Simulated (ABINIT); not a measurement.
# Electron bands of AlGaN₂

AlGaN₂ in the tetragonal space group P4̄m2, a = 3.141 Å and c = 4.424 Å. These bands were taken from an LDA calculation by ABINIT (a plane-wave cutoff of 980 eV). Dots are the computed points. Zero is the top of the valence band.

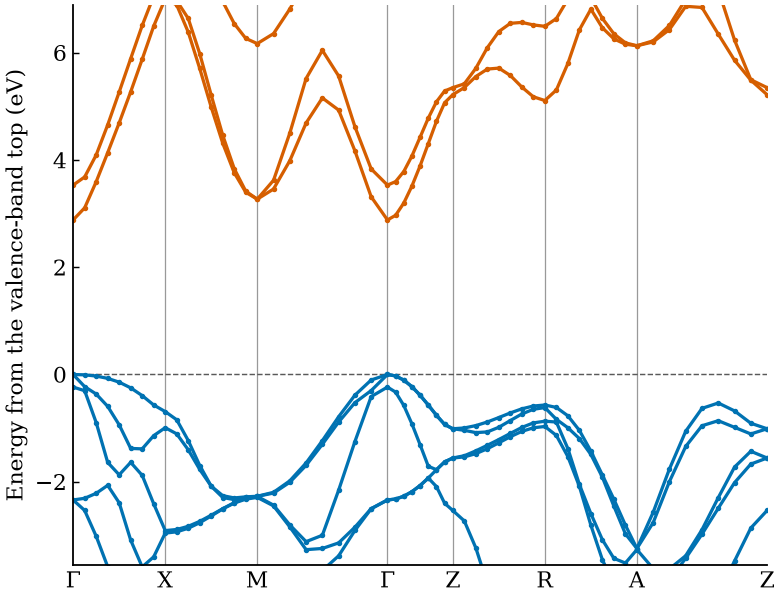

Both band edges lie at Γ on this path. The smallest gap on the path, 2.88 eV, is a vertical one to within 0.01 eV. LDA as a rule gives too small a gap, so the measured one is probably larger. The run says nothing on whether this crystal structure is the stable one.

Measured cost of this study's runs, whether or not they are used above (ABINIT, LDA, AlGaN2, 4 atoms, cutoff 36 Ha), all on 4 MPI ranks of Intel Xeon Platinum 8259CL at 2.50GHz (Skylake/Cascade Lake), shared host:

| run | k-mesh | wall time |
| --- | --- | --- |
| SCF | 6×6×6 | 64 s |
| bands | – | 64 s |

Each time is that of one step. Some steps read the files of earlier runs, which need not all be listed here.
